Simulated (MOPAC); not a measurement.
# PM6 run of C5H12O (SMILES CCC(C)(C)O)

What is the adiabatic ionisation energy of C5H12O at PM6? 

Program for the calculation: MOPAC 23.2.5.

3 further runs of the same task are left out: 1 that didn't finish, 2 set aside as unsound or not needed.

**Measured values to compare with.**

From CRC Handbook of Chemistry and Physics, for the gas at 298.15 K: heat of formation -78.7 kcal/mol.

How close the calculation comes is told below.

### 1 Starting point

C5H12O has 18 atoms, charge 0, and is taken as a singlet. SMILES: `CCC(C)(C)O`. All atoms were displaced at random from a relaxed shape. The run starts from this shape.

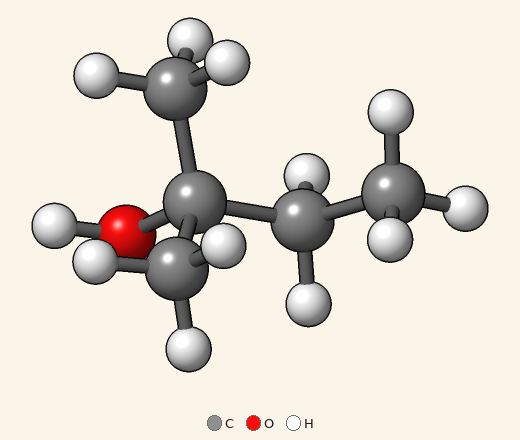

The structure, seen from a chosen angle (carbon grey, oxygen red, hydrogen white).

### 2 A structure relaxation at PM6

Contents of run.mop:

```
PM6 EF PRECISE BONDS DISP CYCLES=300 GNORM=0.05 AUX(PRECISION=9) THREADS=1
C5H12O optimise

C      1.152760    -0.900103    -1.357022
C     -0.329379    -0.623615    -1.013585
C     -0.539573     0.190843     0.274911
C      0.014590    -0.530714     1.507583
C      0.012707     1.596560     0.157990
O     -1.964794     0.270948     0.381718
H      1.184811    -1.467926    -2.291666
H      1.634639    -1.450783    -0.566495
H      1.684110     0.042771    -1.506722
H     -0.821967    -0.093040    -1.818881
H     -0.840295    -1.608892    -0.885836
H     -0.397753    -1.515820     1.604959
H     -0.274761     0.014519     2.425856
H      1.061337    -0.581926     1.493601
H     -0.228967     2.195150     1.032612
H     -0.335755     2.103236    -0.715404
H      1.129574     1.549702     0.100756
H     -2.191487     0.779845     1.196521
```

On the command line:

```console
$ mopac run.mop
```

run.out:

```text
MOPAC v23.2.5
PM6 CALCULATION RESULTS
[...]
 *  GNORM      - EXIT WHEN GRADIENT NORM DROPS BELOW 0.050
[...]
           Empirical Formula: C5 H12 O  =    18 atoms
      MOLECULAR POINT GROUP   :   C1
[...]
 CYCLE:     1 TIME:   0.008 TIME LEFT:  2.00D  GRAD.:    75.493 HEAT: -75.84456
[...]
 CYCLE:    61 TIME:   0.004 TIME LEFT:  2.00D  GRAD.:     0.049 HEAT: -78.85486
[...]
     SCF FIELD WAS ACHIEVED
[...]
                              SUM =        -78.85486 KCAL/MOL = FINAL HEAT OF FORMATION
          TOTAL ENERGY            =      -1068.26554 EV
          ELECTRONIC ENERGY       =      -4787.64859 EV
          CORE-CORE REPULSION     =       3719.38305 EV
          COSMO AREA              =        138.64 SQUARE ANGSTROMS
          COSMO VOLUME            =        135.02 CUBIC ANGSTROMS
          GRADIENT NORM           =          0.04869          =       0.01148 PER ATOM
          IONIZATION POTENTIAL    =         10.448790 EV
          HOMO LUMO ENERGIES (EV) =        -10.449  2.918
          NO. OF FILLED LEVELS    =         19
          MOLECULAR WEIGHT        =         88.1492         POINT GROUP:  Cs
[...]
              NET ATOMIC CHARGES AND DIPOLE CONTRIBUTIONS
  ATOM NO.   TYPE          CHARGE      No. of ELECS.   s-Pop       p-Pop
    1          C          -0.443662        4.4437     1.07927     3.36439
    2          C          -0.308359        4.3084     1.09209     3.21627
    3          C           0.460915        3.5391     1.08086     2.45822
    4          C          -0.582710        4.5827     1.10004     3.48267
    5          C          -0.582968        4.5830     1.10008     3.48288
    6          O          -0.607092        6.6071     1.81935     4.78774
    7          H           0.146706        0.8533     0.85329
    8          H           0.145551        0.8544     0.85445
    9          H           0.145444        0.8546     0.85456
   10          H           0.154780        0.8452     0.84522
   11          H           0.154963        0.8450     0.84504
   12          H           0.174523        0.8255     0.82548
[...]
 DIPOLE           X         Y         Z       TOTAL
 POINT-CHG.     1.851     0.298     0.511     1.943
 HYBRID        -0.102     0.272     0.425     0.515
 SUM            1.749     0.570     0.935     2.064
[...]
 * JOB ENDED NORMALLY *
[...]
```

Run time: 0.34 s. Hardware: 1 thread of Arm Neoverse N1, shared host.

Step by step:

```csv
step,energy from the first frame kept (eV),largest force (eV/Å)
0,0.0000,1.4535
3,-0.1067,0.3111
6,-0.1181,0.2959
9,-0.1253,0.1684
12,-0.1265,0.1593
15,-0.1279,0.0291
18,-0.1282,0.0341
21,-0.1284,0.0255
24,-0.1288,0.0279
27,-0.1291,0.0172
30,-0.1295,0.0270
33,-0.1302,0.0194
36,-0.1304,0.0097
39,-0.1305,0.0087
42,-0.1305,0.0037
45,-0.1305,0.0015
48,-0.1305,0.0016
51,-0.1305,0.0012
54,-0.1305,0.0018
57,-0.1305,0.0012
60,-0.1305,0.0011
```

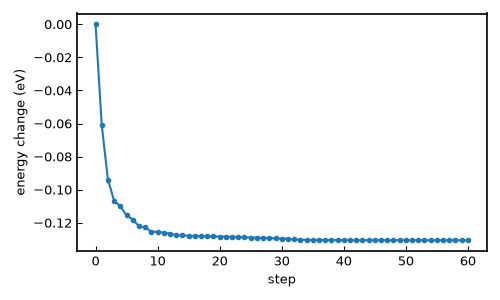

Energy along the run.

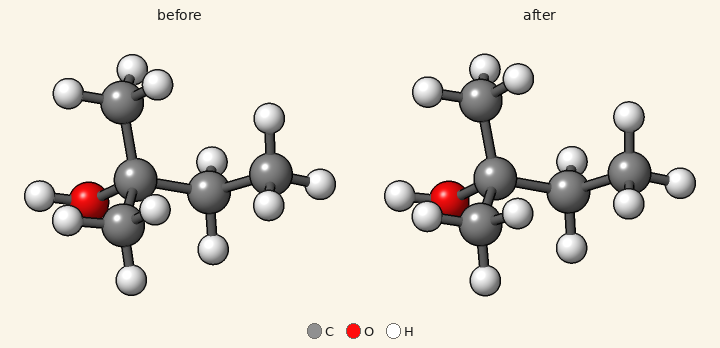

Before and after, at one scale.

After the run. Some bond lengths: C1–C2 1.522 Å, C2–C3 1.542 Å, C3–C4 1.531 Å, C3–C5 1.531 Å, C3–O6 1.452 Å, C1–H7 1.097 Å, C1–H8 1.096 Å, C1–H9 1.096 Å, C2–H10 1.109 Å, C2–H11 1.109 Å, C4–H12 1.097 Å, C4–H13 1.094 Å, C4–H14 1.095 Å, C5–H15 1.094 Å, C5–H16 1.097 Å, C5–H17 1.095 Å. Some angles: C1–C2–C3 113.8°, C2–C3–C4 113.3°, C2–C3–C5 113.3°, C2–C3–O6 101.3°, C4–C3–C5 111.7°, C4–C3–O6 108.3°, C5–C3–O6 108.3°, C1–C2–H10 110.4°, C1–C2–H11 110.4°, C3–C2–H10 108.5°.

### 3 The doublet cation: a geometry optimisation at PM6

Contents of run.mop:

```
PM6 DOUBLET UHF GNORM=0.05 CYCLES=300 CHARGE=1 DISP AUX(PRECISION=6) T=10M THREADS=1
C5H12O

C      1.138131 1    -0.892167 1    -1.362514 1
C     -0.320476 1    -0.637719 1    -1.009743 1
C     -0.514038 1     0.186268 1     0.279059 1
C     -0.000650 1    -0.522946 1     1.535163 1
C      0.031047 1     1.613211 1     0.173256 1
O     -1.962429 1     0.257222 1     0.356737 1
H      1.217711 1    -1.478686 1    -2.286108 1
H      1.656241 1    -1.452666 1    -0.575767 1
H      1.687981 1     0.042516 1    -1.522556 1
H     -0.834523 1    -0.114181 1    -1.841913 1
H     -0.865293 1    -1.597721 1    -0.897958 1
H     -0.488909 1    -1.497837 1     1.656360 1
H     -0.196906 1     0.054288 1     2.443212 1
H      1.078968 1    -0.697498 1     1.483448 1
H     -0.151659 1     2.192675 1     1.082662 1
H     -0.445680 1     2.149140 1    -0.656870 1
H      1.110970 1     1.616796 1    -0.007195 1
H     -2.253921 1     0.757487 1     1.134983 1
```

On the command line:

```console
$ mopac run.mop
```

run.out:

```text
MOPAC v23.2.5
PM6 CALCULATION RESULTS
[...]
 *  GNORM      - EXIT WHEN GRADIENT NORM DROPS BELOW 0.050
[...]
           Empirical Formula: C5 H12 O  =    18 atoms
      MOLECULAR POINT GROUP   :   Cs
[...]
 CYCLE:     1 TIME:   0.012 TIME LEFT: 10.00M  GRAD.:    72.851 HEAT:  148.6992
[...]
 CYCLE:   137 TIME:   0.004 TIME LEFT:  9.98M  GRAD.:     0.044 HEAT:  140.6631
[...]
     SCF FIELD WAS ACHIEVED
[...]
                              SUM =        140.66305 KCAL/MOL = FINAL HEAT OF FORMATION
          TOTAL ENERGY            =      -1058.74635 EV
          ELECTRONIC ENERGY       =      -4774.08876 EV
          CORE-CORE REPULSION     =       3715.34241 EV
          COSMO AREA              =        138.49 SQUARE ANGSTROMS
          COSMO VOLUME            =        133.39 CUBIC ANGSTROMS
          GRADIENT NORM           =          0.04450          =       0.01049 PER ATOM
          IONIZATION POTENTIAL    =         16.271389 EV
          ALPHA SOMO LUMO (EV)    =        -16.271 -4.521
          BETA  SOMO LUMO (EV)    =        -16.307 -8.018
          NO. OF ALPHA ELECTRONS  =         19
          NO. OF BETA  ELECTRONS  =         18
          MOLECULAR WEIGHT        =         88.1492         POINT GROUP:  C1
[...]
              NET ATOMIC CHARGES AND DIPOLE CONTRIBUTIONS
  ATOM NO.   TYPE          CHARGE      No. of ELECS.   s-Pop       p-Pop
    1          C          -0.445705        4.4457     1.08044     3.36527
    2          C          -0.313920        4.3139     1.09794     3.21598
    3          C           0.366530        3.6335     1.13410     2.49937
    4          C          -0.612749        4.6127     1.09785     3.51490
    5          C          -0.536097        4.5361     1.12095     3.41514
    6          O          -0.042937        6.0429     1.88385     4.15909
    7          H           0.189671        0.8103     0.81033
    8          H           0.169239        0.8308     0.83076
    9          H           0.160906        0.8391     0.83909
   10          H           0.183160        0.8168     0.81684
   11          H           0.188227        0.8118     0.81177
   12          H           0.218595        0.7814     0.78141
[...]
 DIPOLE           X         Y         Z       TOTAL
 POINT-CHG.    -1.354     1.482     1.766     2.674
 HYBRID        -0.455     0.218     0.420     0.657
 SUM           -1.810     1.700     2.186     3.308
[...]
                    (S**2)  =    0.764908
[...]
 * JOB ENDED NORMALLY *
[...]
```

It took 0.95 s on 1 thread of Arm Neoverse N1, shared host.

Steps, from the record of the run:

```csv
step,energy from the first frame kept (eV),largest force (eV/Å)
0,0.0000,1.8122
6,-0.1516,0.3772
12,-0.1669,0.1817
18,-0.2254,1.1244
24,-0.3226,0.1072
30,-0.3260,0.0423
36,-0.3281,0.0407
42,-0.3326,0.0585
48,-0.3402,0.0458
54,-0.3458,0.0455
60,-0.3468,0.0138
66,-0.3474,0.0133
72,-0.3478,0.0216
78,-0.3482,0.0071
84,-0.3483,0.0023
90,-0.3481,0.0781
96,-0.3484,0.0029
102,-0.3484,0.0045
108,-0.3484,0.0056
114,-0.3485,0.0020
120,-0.3485,0.0029
126,-0.3484,0.0176
132,-0.3485,0.0037
136,-0.3485,0.0008
```

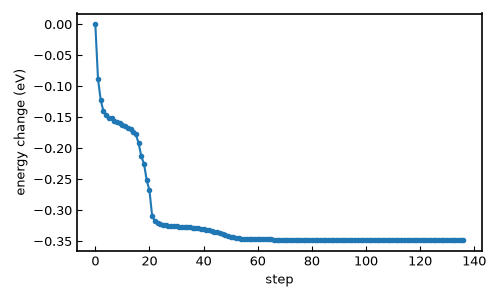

Energy along the run.

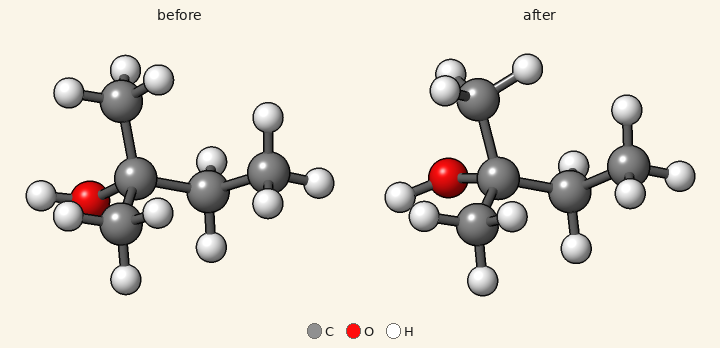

Before and after, at one scale.

After the run. Some bond lengths: C1–C2 1.520 Å, C2–C3 1.527 Å, C3–C4 1.493 Å, C3–C5 1.565 Å, C3–O6 1.470 Å, C1–H7 1.105 Å, C1–H8 1.099 Å, C1–H9 1.098 Å, C2–H10 1.115 Å, C2–H11 1.116 Å, C4–H12 1.106 Å, C4–H13 1.101 Å, C4–H14 1.112 Å, C5–H15 1.101 Å, C5–H16 1.119 Å, C5–H17 1.114 Å. Some angles: C1–C2–C3 111.9°, C2–C3–C4 117.0°, C2–C3–C5 114.7°, C2–C3–O6 105.9°, C4–C3–C5 115.8°, C4–C3–O6 114.0°, C5–C3–O6 84.4°, C1–C2–H10 109.9°, C1–C2–H11 109.6°, C3–C2–H10 110.7°.

### 4 Summary of results

At PM6:

```
                                                               quantity           value
                                    run 1, PM6: total energy at the end    -39.25803 Eh
                                              run 1, PM6: dipole moment          2.06 D
                                                run 1, PM6: HOMO energy       -10.45 eV
                                                run 1, PM6: LUMO energy         2.92 eV
                                              run 1, PM6: HOMO–LUMO gap        13.37 eV
                                          run 1, PM6: heat of formation  -78.9 kcal/mol
                                doublet cation: total energy at the end    -38.90821 Eh
                             doublet cation: HOMO energy (over α and β)       -16.27 eV
                             doublet cation: LUMO energy (over α and β)        -8.02 eV
                                      doublet cation: heat of formation  140.7 kcal/mol
                                                   doublet cation: ⟨S²⟩           0.765
adiabatic ionisation energy (to the doublet cation, no zero-point term)        9.519 eV
```

In words: The adiabatic ionisation energy (to the doublet cation, no zero-point term) is 9.52 eV (918 kJ/mol). The optimisation (run 1, PM6) took 60 steps and changed the energy by -0.131 eV. The measured heat of formation at 298 K is -78.7 kcal/mol (CRC Handbook of Chemistry and Physics); the method is off by -0.2 kcal/mol. The optimisation (doublet cation) took 136 steps and changed the energy by -0.348 eV.
